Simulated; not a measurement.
MnCl₂

```cif
data_structure
_symmetry_space_group_name_H-M 'P 1'
_symmetry_Int_Tables_number 1
_cell_length_a 3.5872
_cell_length_b 3.5872
_cell_length_c 16.5428
_cell_angle_alpha 90.000
_cell_angle_beta 90.000
_cell_angle_gamma 120.000
_cell_volume 184.35
loop_
_atom_site_label
_atom_site_type_symbol
_atom_site_fract_x
_atom_site_fract_y
_atom_site_fract_z
_atom_site_occupancy
Mn1 Mn 0.00000 0.00000 0.00000 1
Mn2 Mn 0.66667 0.33333 0.33333 1
Mn3 Mn 0.33333 0.66667 0.66667 1
Cl1 Cl 0.00000 0.00000 0.24895 1
Cl2 Cl 0.66667 0.33333 0.58229 1
Cl3 Cl 0.33333 0.66667 0.91562 1
Cl4 Cl 0.66667 0.33333 0.08438 1
Cl5 Cl 0.33333 0.66667 0.41771 1
Cl6 Cl 0.00000 0.00000 0.75105 1
```

Space group R-3m; changed on purpose from its base cell (volume × 0.91, shape and atoms relaxed); computed pressure about 3 GPa in this cell; spin-polarised.

The calculation used DFT PBE+D3(BJ), scalar-relativistic, plane waves, PAW.

In a PAW calculation such maps are meaningful between the atoms, not at the nuclei.

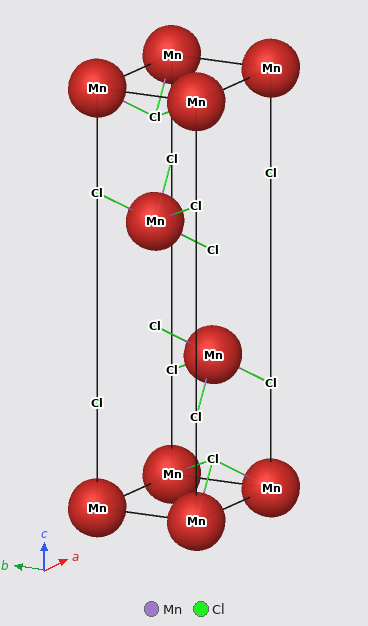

Figure 1. Isosurfaces of the spin density (up minus down) at +0.15 (red) and −0.15 e/Å³ (blue), seen at an oblique angle. Sticks mark near contacts.

> Where is the spin, and how is it ordered?

The spin density sits on Mn: +4.3 μB (×3) in one cell of 9 atoms, with smaller moments on Cl (up to +0.13 μB): parallel moments, as they must be, since the calculation's own cell holds one magnetic site. The cell of the calculation (3 atoms) carries 5.0 μB of net spin moment. Only one sign reaches the isovalue.

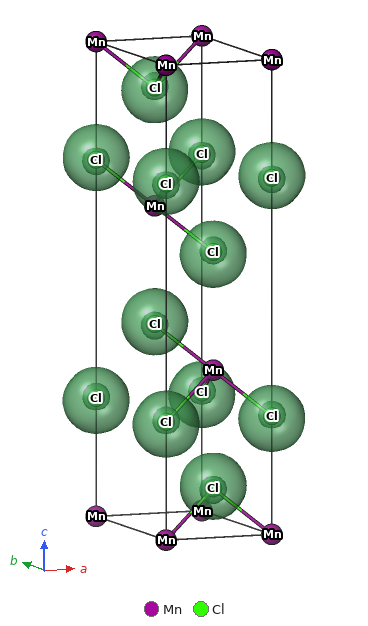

Figure 2. Isosurface of the electron localisation function at 0.75 (green), seen at an oblique angle. Only the valence region is drawn (cores and ρ < 0.01 e/Å³ removed). Sticks mark near contacts.

> Describe the localisation domains.

The ELF exceeds this value in six regions wrapped around Cl (the valence shell of each), counted in one cell of 9 atoms. Regions shared between cells count once. Profiles from the grid: Mn–Cl (2.50 Å): the ELF peaks at about 0.85 in the valence shell of Cl, 0.7 Å from its nucleus, and is about 0.35 at the midpoint.

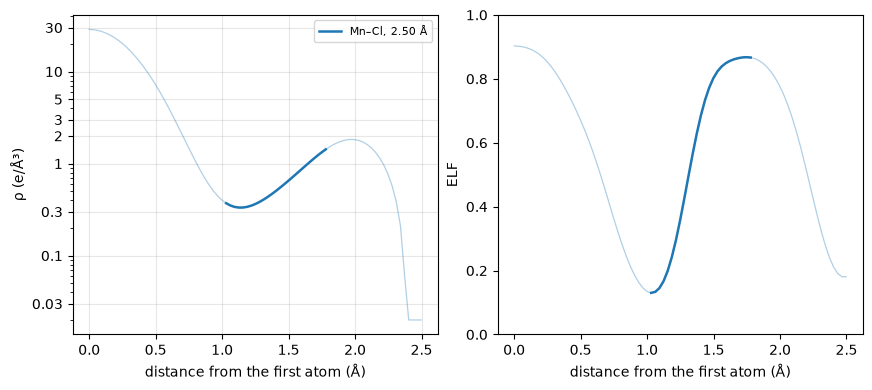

Figure 3. Valence electron density and ELF along straight lines between neighbouring atoms. Thin, pale parts lie inside the atomic spheres.

> What can be read from the curves?

Mn–Cl (2.50 Å): the density is about 0.36 e/Å³ at the midpoint; the ELF peaks at about 0.85 in the valence shell of Cl, 0.7 Å from its nucleus, and is about 0.35 at the midpoint.

> Does the calculation make it a metal, or give it a gap?

It is gapped, with a Kohn–Sham gap of 1.3 eV on the k-point mesh (the band edges may lie off the mesh, which would make the gap smaller).

Cost: the PBE+D3(BJ) fixed-volume relaxation behind this (3 atoms in its input) took 2.1 min (wall time) on 2 threads (processor not recorded). Command: `dft run input.yaml --threads 2 --pin off --max-ram 5120MiB --backend cpu --events-out ev --progress --plain --runs-dir out`. The program was a development build.
